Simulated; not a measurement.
# 1T-SnS₂ bilayer: projected density of states

1T-SnS₂ bilayer; a = 3.623 Å in the plane. A PBEsol calculation by the program (a plane-wave cutoff of 420 eV and 12 × 12 × 1 k-points). The curves are smoothed (Gaussian, σ = 0.14 eV). Zero is the top of the valence band.

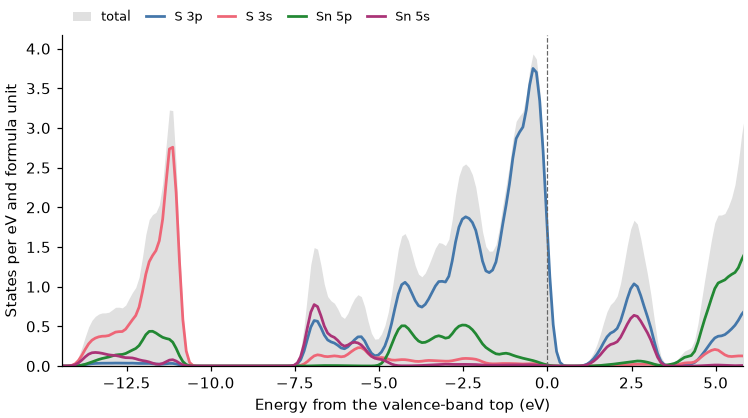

At the top of the valence band, within 1 eV of its edge, the states are almost purely S 3p (95 %). A gap of 1.4 eV follows; the lowest empty states (up to 1.5 eV above the edge) are a mix of S 3p (55 %) and Sn 5s (35 %). The tallest filled peak in the plot stands near −0.4 eV and is almost purely S 3p (95 %).

PBEsol as a rule gives too small a gap. Spin–orbit coupling is left out; with Sn it would split and shift some states.

Measured cost: 11 s on 4 threads of Intel Xeon Platinum 8488C (Sapphire Rapids), shared host (SCF, states at listed k-points, fields at the nuclei and DOS, PBEsol, SnS2, 6 atoms, k-mesh 12×12×1, cutoff 420 eV).
